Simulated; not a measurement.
# How electrons decay in ZnCdSe₂

ZnCdSe₂ in the trigonal space group R3m, with a = 4.225 Å and c = 20.751 Å. The states were computed for this cell by PBE. Shown are waves along the normal of the (101) plane, without any component across it: on the right those that travel, on the left how fast the others decay. Energies count from the highest filled level.

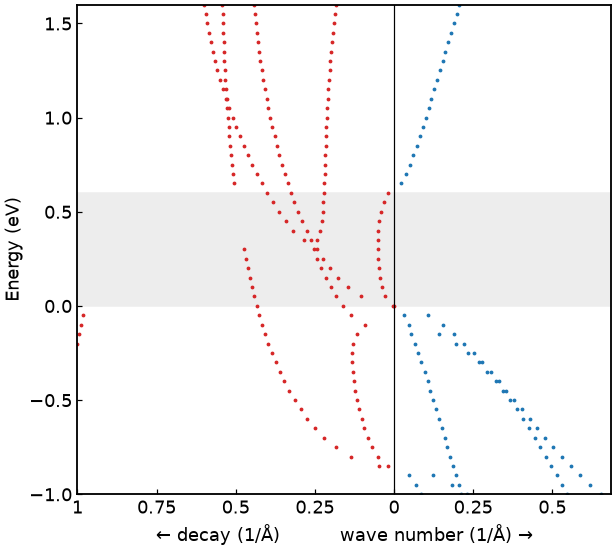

In the shaded range no wave travels along this direction; there every state dies off. The slowest one falls off by a factor e over 19.5 Å where it decays the fastest, 0.3 eV above the lower edge of that range. The chance to tunnel goes with the square of the amplitude: a layer 1.0 nm thick passes of the order of exp(−2 × 0.05 × 10) = 0.4 of the waves at that energy. PBE makes the gap too small as a rule, and with it the decay. Whether ZnCdSe₂ takes this structure at room conditions isn't tested here.

The run (SCF and transmission, PBE, ZnCdSe2, 4 atoms, k-mesh 7×7×7, cutoff 420 eV) took 100 s on 2 threads of AMD EPYC 7R43 (Zen 3), shared host.
